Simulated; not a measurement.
This input was run:

```
crystal:
  lattice:
    - [1.4781248406, -2.9272653054, 0.0]
    - [1.4781248406, 2.9272653054, 0.0]
    - [0.0, 0.0, 15.3434401792]
  atoms:
    - { symbol: Be, position: [0.251431193, 0.748568807, 0.0083089802] }
    - { symbol: Be, position: [0.748568807, 0.251431193, 0.5083089802] }
    - { symbol: Zn, position: [0.2434438255, 0.7565561745, 0.3394286096] }
    - { symbol: Zn, position: [0.433163748, 0.566836252, 0.6617129607] }
    - { symbol: Zn, position: [0.566836252, 0.433163748, 0.1617129607] }
    - { symbol: Zn, position: [0.7565561745, 0.2434438255, 0.8394286096] }
    - { symbol: O, position: [0.2520898868, 0.7479101132, 0.1119363481] }
    - { symbol: O, position: [0.2513640434, 0.7486359566, 0.4670670427] }
    - { symbol: O, position: [0.4423394043, 0.5576605957, 0.7890650681] }
    - { symbol: O, position: [0.5576605957, 0.4423394043, 0.2890650681] }
    - { symbol: O, position: [0.7479101132, 0.2520898868, 0.6119363481] }
    - { symbol: O, position: [0.7486359566, 0.2513640434, 0.9670670427] }
basis:
  ecutwfc: 420
kpoints:
  mp_grid: { grid: [10, 10, 2] }
  band_path:
    path:
      - [[0.0, 0.0, 0.0], [-0.5, 0.5, 0.0], [-0.68625618, 0.31374382, 0.0]]
      - [[-0.31374382, -0.31374382, 0.0], [0.0, 0.0, 0.0], [0.0, 0.0, -0.5], [-0.31374382, -0.31374382, -0.5]]
      - [[-0.68625618, 0.31374382, -0.5], [-0.5, 0.5, -0.5], [-0.5, 0.5, 0.0]]
      - [[0.0, 0.0, 0.0], [-0.5, 0.0, 0.0], [-0.5, 0.0, -0.5], [0.0, 0.0, -0.5], [-0.5, 0.5, -0.5]]
    npoints: 10
hamiltonian:
  xc: pbe
scf:
  occupations: { method: gaussian, width: 0.02 }
  n_extra_bands: 30
output:
  forces: true
  stress: true
  eigenvalues: true
  populations: true
  dos: { projected: true, de: 0.02, nscf_kmesh: { grid: [15, 15, 3] } }
  bader: false
  write_density: true
  write_potential: true
  elf: true
  volumetric_format: npy
```

Launched with:
```bash
dft run input.yaml --threads 1 --pin off --max-ram 2560MiB --backend cpu --events-out ev --progress --plain --runs-dir out
```

What does the calculation give for the electronic structure? The path is Γ–Y–C0|Σ0–Γ–Z–A0|E0–T–Y|Γ–S–R–Z–T.

The material is gapped. The gap along this path is 1.39 eV and direct: both edges lie at Γ. The top valence level at Γ is a single band, not degenerate (spin aside). The next level lies only 0.05 eV lower. The top valence band spans 1.4 eV and the lowest conduction band 5.4 eV. The direct gaps are 1.39 eV at Γ, 6.09 eV at Y and 6.37 eV at S.

The structure is an invented one, so it need not be a known or stable phase.

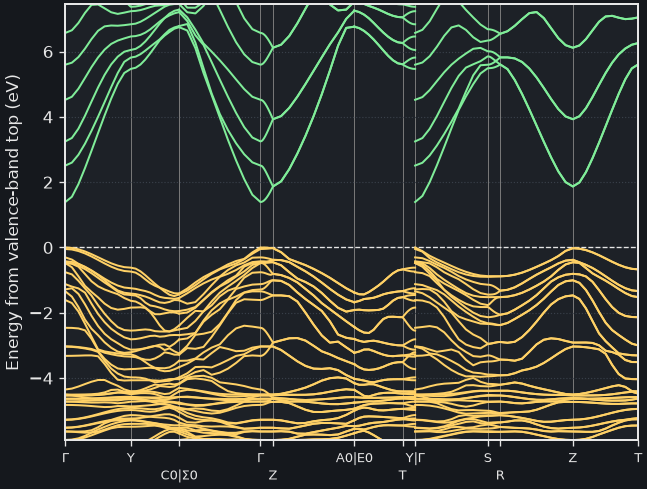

Band structure. Energies are counted from the top of the valence band.

Timing: the PBE single point behind this (12 atoms in its input) took 5.9 min (wall time) on one thread of AMD EPYC 7R43 (Zen 3), with a peak memory of 1 GiB. The host was shared, so the time is rough. The program was a development build.
